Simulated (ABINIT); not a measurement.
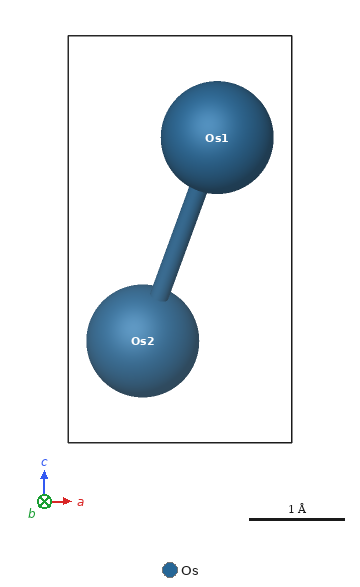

Fig. 1: The input geometry (ball-and-stick view of the cell of the calculation, along the b axis; atoms are numbered from 1 in the order of the input). An atom can appear more than once, as a periodic image. Near neighbours in the periodic cell (some may lie outside the picture): Os has 12 Os at 2.65 to 2.71 Å.

Phonon calculation of Os (part 1 of 2)

The run: phonon calculation of Os (2 atoms in the cell). Method and program: Kohn-Sham DFT of a periodic cell, LDA, PseudoDojo NC SR LDA v0.4.1 standard, no spin polarisation (ABINIT 10.8.3).

The structure derives from an entry of the Crystallography Open Database.

## Output
```
.Version 10.8.3 of ABINIT
 DATASET    1 : space group P6_3/m m c (#194); Bravais hP (primitive hexag.)
================================================================================
 Values of the parameters that define the memory need for DATASET  1.
     intxc =       0    ionmov =       0      iscf =       7    lmnmax =       8
     lnmax =       8     mgfft =      48  mpssoang =       4    mqgrid =    3001
     natom =       2  nloc_mem =       1    nspden =       1   nspinor =       1
    nsppol =       1      nsym =      24    n1xccc =    2501    ntypat =       1
    occopt =       4   xclevel =       1
       mpw =        2007          nfft =       43200          nkpt =          95
================================================================================
================================================================================

 DATASET    2 : space group P6_3/m m c (#194); Bravais hP (primitive hexag.)
================================================================================
 Values of the parameters that define the memory need for DATASET  2 (RF).
     intxc =       0      iscf =       7    lmnmax =       8     lnmax =       8
     mgfft =      48  mpssoang =       4    mqgrid =    3001     natom =       2
  nloc_mem =       1    nspden =       1   nspinor =       1    nsppol =       1
      nsym =      24    n1xccc =    2501    ntypat =       1    occopt =       4
   xclevel =       1
      nfft =       43200          nkpt =         580
================================================================================
================================================================================

--------------------------------------------------------------------------------
------------- Echo of variables that govern the present computation ------------
--------------------------------------------------------------------------------
 -outvars: echo values of preprocessed input variables --------
            acell      5.1289990119E+00  5.1289990049E+00  8.0923059321E+00 Bohr
              amu      1.90200000E+02
          chkprim           0
      chksymtnons           0
             ecut      3.70000000E+01 Hartree
           ecutsm      5.00000000E-01 Hartree
           getwfk1          0
           getwfk2          1
                       outvar_i_n : Printing only first  50 k-points.
              ixc           7
           jdtset        1    2
                       outvar_i_n : Printing only first  50 k-points.
           kptopt1          1
           kptopt2          2
         kptrlatt       12    0    0      0   12    0      0    0    8
          kptrlen      6.15479881E+01
            natom           2
            nband1         24
            nband2         24
           nbdbuf1          4
           nbdbuf2          2
           ndtset           2
            ngfft          30      30      48
             nkpt1         95
             nkpt2        580
            nline1          6
            nline2          4
             nqpt1          0
             nqpt2          1
            nstep          80
             nsym          24
           ntypat           1
                       prtocc : prtvol=0, do not print more k-points.
                       prtocc : prtvol=0, do not print more k-points.
           occopt           4
        optdriver1          0
        optdriver2          1
           prtden           0
        prtebands           0
           prteig           0
            prtwf1          1
            prtwf2          0
           rfphon1          0
           rfphon2          1
            rprim      1.0000000000E+00  0.0000000000E+00  0.0000000000E+00
                      -4.9999999880E-01  8.6602540450E-01  0.0000000000E+00
                       0.0000000000E+00  0.0000000000E+00  1.0000000000E+00
          spgroup         194
           tolsym      1.00000000E-06
           tolvrs1     1.00000000E-15
           tolvrs2     1.00000000E-09
           tolwfr1     1.00000000E-14
           tolwfr2     0.00000000E+00
           tsmear      4.99791000E-03 Hartree
            typat      1  1
                       outvars : Printing only first  50 k-points.
           xangst      1.3570746967E+00  7.8350744005E-01  3.2116979100E+00
                       3.4046530485E-09  1.5670148801E+00  1.0705659700E+00
            xcart      2.5644995092E+00  1.4806144793E+00  6.0692294491E+00
                       6.4338618155E-09  2.9612289586E+00  2.0230764830E+00
             xred      6.6666666667E-01  3.3333333333E-01  7.5000000000E-01
                       3.3333333333E-01  6.6666666667E-01  2.5000000000E-01
            znucl       76.00000

================================================================================

 chkinp: Checking input parameters for consistency, jdtset=   1.

 chkinp: Checking input parameters for consistency, jdtset=   2.

================================================================================
== DATASET  1 ==================================================================

--- !DatasetInfo
iteration_state: {dtset: 1, }
dimensions: {natom: 2, nkpt: 95, mband: 24, nsppol: 1, nspinor: 1, nspden: 1, mpw: 2007, }
cutoff_energies: {ecut:  37.0, pawecutdg:  -1.0, }
electrons: {nelect:   3.20000000E+01, charge:   0.00000000E+00, occopt:   4.00000000E+00, tsmear:   4.99791000E-03, }
meta: {optdriver: 0, ionmov: 0, optcell: 0, iscf: 7, paral_kgb: 0, }
...

 Exchange-correlation functional for the present dataset will be:
  LDA: Perdew-Wang 92 LSD fit to Ceperley-Alder data - ixc=7
  J.P.Perdew and Y.Wang, PRB 45, 13244 (1992)

 Real(R)+Recip(G) space primitive vectors, cartesian coordinates (Bohr,Bohr^-1):
 R(1)=  5.1289990  0.0000000  0.0000000  G(1)=  0.1949698  0.1125659  0.0000000
 R(2)= -2.5644995  4.4418434  0.0000000  G(2)=  0.0000000  0.2251318  0.0000000
 R(3)=  0.0000000  0.0000000  8.0923059  G(3)=  0.0000000  0.0000000  0.1235742
 Unit cell volume ucvol=  1.8436062E+02 bohr^3
 Angles (23,13,12)=  9.00000000E+01  9.00000000E+01  1.20000000E+02 degrees

 getcut: wavevector=  0.0000  0.0000  0.0000  ngfft=  30  30  48
         ecut(hartree)=     37.000   => boxcut(ratio)=   2.13769

--- Pseudopotential description ------------------------------------------------
- pspini: atom type   1  psp file is ./Os.upf
  76.00000  16.00000  180309                  znucl, zion, pspdat
12 -1012 3 -1 1312                            pspcod,pspxc,lmax,lloc,mmax
     nproj     2     2     2     2

   1.67517323E+03                                ecore*ucvol(ha*bohr**3)
--------------------------------------------------------------------------------

================================================================================

--- !BeginCycle
iteration_state: {dtset: 1, }
solver: {iscf: 7, nstep: 80, nline: 6, wfoptalg: 0, }
tolerances: {tolwfr: 1.00E-14, tolvrs: 1.00E-15, }
...

     iter   Etot(hartree)      deltaE(h)  residm     vres2
 ETOT  1  -202.46485146868    -2.025E+02 8.889E-02 5.106E+01
 ETOT  2  -202.54934818564    -8.450E-02 4.336E-06 1.503E+01
 ETOT  3  -202.55322825385    -3.880E-03 7.135E-05 1.237E-02
 ETOT  4  -202.55323271317    -4.459E-06 1.792E-07 6.448E-05
 ETOT  5  -202.55323272974    -1.657E-08 5.149E-10 2.322E-06
 ETOT  6  -202.55323273036    -6.164E-10 2.638E-11 3.266E-09
 ETOT  7  -202.55323273036     2.274E-13 4.455E-14 3.849E-11
 ETOT  8  -202.55323273036    -1.279E-12 8.722E-15 2.127E-12
 ETOT  9  -202.55323273035     1.478E-12 9.238E-15 1.170E-13
 ETOT 10  -202.55323273036    -9.379E-13 9.382E-15 4.187E-15
 ETOT 11  -202.55323273036     5.969E-13 9.413E-15 4.837E-17

 At SCF step   11  max residual=  9.41E-15 < tolwfr=  1.00E-14 AND vres2   =  4.84E-17 < tolvrs=  1.00E-15 =>converged.

 Cartesian components of stress tensor (hartree/bohr^3)
  sigma(1 1)=  1.62731304E-05  sigma(3 2)=  0.00000000E+00
  sigma(2 2)=  1.62731834E-05  sigma(3 1)=  0.00000000E+00
  sigma(3 3)= -5.86161386E-05  sigma(2 1)= -1.07118993E-10

--- !ResultsGS
iteration_state: {dtset: 1, }
comment   : Summary of ground state results
lattice_vectors:
- [  5.1289990,   0.0000000,   0.0000000, ]
- [ -2.5644995,   4.4418434,   0.0000000, ]
- [  0.0000000,   0.0000000,   8.0923059, ]
lattice_lengths: [   5.12900,    5.12900,    8.09231, ]
lattice_angles: [ 90.000,  90.000, 120.000, ] # degrees, (23, 13, 12)
lattice_volume:   1.8436062E+02
convergence: {deltae:  5.969E-13, res2:  4.837E-17, residm:  9.413E-15, diffor: null, }
etotal    :  -2.02553233E+02
entropy   :   0.00000000E+00
fermie    :   6.96616992E-01
cartesian_stress_tensor: # hartree/bohr^3
- [  1.62731304E-05,  -1.07118993E-10,   0.00000000E+00, ]
- [ -1.07118993E-10,   1.62731834E-05,   0.00000000E+00, ]
- [  0.00000000E+00,   0.00000000E+00,  -5.86161386E-05, ]
pressure_GPa:   2.5567E-01
xred      :
- [  6.6667E-01,   3.3333E-01,   7.5000E-01, Os]
- [  3.3333E-01,   6.6667E-01,   2.5000E-01, Os]
cartesian_forces: # hartree/bohr
- [ -1.00797033E-26,  -2.13382378E-26,  -0.00000000E+00, ]
- [  1.00797033E-26,   2.13382378E-26,  -0.00000000E+00, ]
force_length_stats: {min:   2.35991698E-26, max:   2.35991698E-26, mean:   2.35991698E-26, }
...

 Integrated electronic density in atomic spheres:
 ------------------------------------------------
 Atom  Sphere_radius  Integrated_density
    1        2.00000         12.28613345
    2        2.00000         12.28613345
================================================================================

 ----iterations are completed or convergence reached----

 Mean square residual over all n,k,spin=   18.235E-16; max=  94.126E-16
 reduced coordinates (array xred) for    2 atoms
       0.666666666667      0.333333333333      0.750000000000
       0.333333333333      0.666666666667      0.250000000000
 rms dE/dt=  6.1332E-26; max dE/dt=  1.0340E-25; dE/dt below (all hartree)
    1       0.000000000000      0.000000000000      0.000000000000
    2      -0.000000000000     -0.000000000000      0.000000000000

 cartesian coordinates (angstrom) at end:
    1      1.35707469670233     0.78350744004796     3.21169791000000
    2      0.00000000340465     1.56701488009592     1.07056597000000

 cartesian forces (hartree/bohr) at end:
    1     -0.00000000000000    -0.00000000000000    -0.00000000000000
    2      0.00000000000000     0.00000000000000    -0.00000000000000
 frms,max,avg= 1.3624987E-26 2.1338238E-26   0.000E+00  0.000E+00  0.000E+00 h/b

 cartesian forces (eV/Angstrom) at end:
    1     -0.00000000000000    -0.00000000000000    -0.00000000000000
    2      0.00000000000000     0.00000000000000    -0.00000000000000
 frms,max,avg= 7.0062500E-25 1.0972563E-24   0.000E+00  0.000E+00  0.000E+00 e/A
 length scales=  5.128999011900  5.128999004908  8.092305932067 bohr
              =  2.714149390000  2.714149386300  4.282263880000 angstroms
 Fermi (or HOMO) energy (hartree) =   0.69662   Average Vxc (hartree)=  -0.57317
 Eigenvalues (hartree) for nkpt=  95  k points:
 kpt#   1, nband= 24, wtk=  0.00087, kpt=  0.0000  0.0000  0.0000 (reduced coord)
  -2.49474   -2.48999   -1.02323   -0.98619   -0.98619   -0.97907   -0.97907   -0.97655
   0.28465    0.39961    0.57752    0.57752    0.58819    0.60983    0.60983    0.63445
   0.63445    0.69849    0.75872    0.75872    1.03470    1.18540    1.27586    1.32550
      occupation numbers for kpt#   1
   2.00000    2.00000    2.00000    2.00000    2.00000    2.00000    2.00000    2.00000
   2.00000    2.00000    2.00000    2.00000    2.00000    2.00000    2.00000    2.00000
   2.00000    0.31400    0.00000    0.00000    0.00000    0.00000    0.00000    0.00000
 prteigrs : prtvol=0 or 1, do not print more k-points.

--- !EnergyTerms
iteration_state     : {dtset: 1, }
comment             : Components of total free energy in Hartree
kinetic             :  5.59951555242417E+01
hartree             :  2.21478589357284E+01
xc                  : -4.11364156424281E+01
Ewald energy        : -1.63646590034044E+02
psp_core            :  9.08639411037087E+00
local_psp           : -9.58701333091011E+01
non_local_psp       :  1.08705126446371E+01
internal            : -2.02553217770596E+02
'-kT*entropy'       : -1.49597596436640E-05
total_energy        : -2.02553232730355E+02
total_energy_eV     : -5.51175425119778E+03
band_energy         : -1.32620589254939E+01
...

 Cartesian components of stress tensor (hartree/bohr^3)
  sigma(1 1)=  1.62731304E-05  sigma(3 2)=  0.00000000E+00
  sigma(2 2)=  1.62731834E-05  sigma(3 1)=  0.00000000E+00
  sigma(3 3)= -5.86161386E-05  sigma(2 1)= -1.07118993E-10

-Cartesian components of stress tensor (GPa)         [Pressure=  2.5567E-01 GPa]
- sigma(1 1)=  4.78772027E-01  sigma(3 2)=  0.00000000E+00
- sigma(2 2)=  4.78773585E-01  sigma(3 1)=  0.00000000E+00
- sigma(3 3)= -1.72454634E+00  sigma(2 1)= -3.15154959E-06

================================================================================
== DATASET  2 ==================================================================
```
